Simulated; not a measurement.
# Refractive index and extinction of Ga₂O₃

Ga₂O₃, monoclinic, space group C2/m (No. 12), a = 12.214 Å, b = 3.037 Å, c = 5.798 Å and β = 103.8°. The run used PBEsol and spin–orbit coupling, from independent transitions between the bands, on a mesh of 10 × 10 × 6 k-points with the bands interpolated in between, with Gaussian lines of 0.17 eV full width. The curves follow from the dielectric function for the field along z.

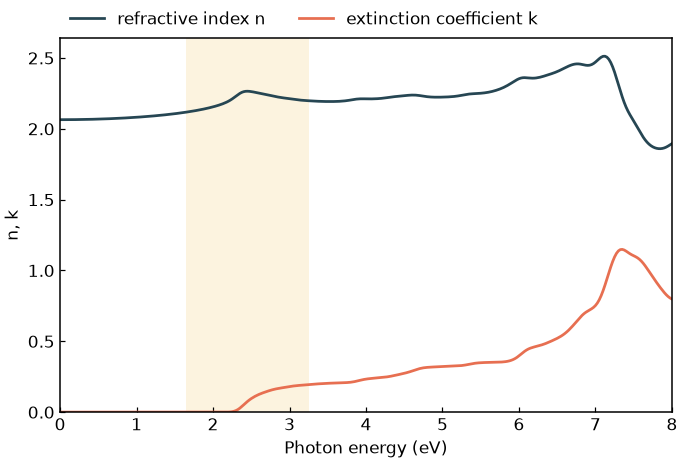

Far below the gap n is 2.06, and at 1 eV it has grown to 2.08. The smallest vertical gap is 2.35 eV. n is largest at 7.1 eV, with 2.51. k, which sets how fast the wave dies away, is largest at 7.3 eV (1.15). Past its maximum n falls steeply while k is large: the anomalous dispersion of a strong absorption band. Visible light is shaded.

Excitons are missing, so measured absorption is stronger near its onset. Local fields are left out too. PBEsol as a rule gives too small a gap, so direct absorption probably starts at a higher energy in the real crystal.

Unless a measurement is named, the values are calculated.

Measured cost: 15 min on 16 threads of Arm Neoverse V2, shared host (SCF, optical response and bands, PBEsol, spin-orbit, Ga2O3, 10 atoms, k-mesh 8×8×4, cutoff 420 eV, dense mesh 10×10×6).
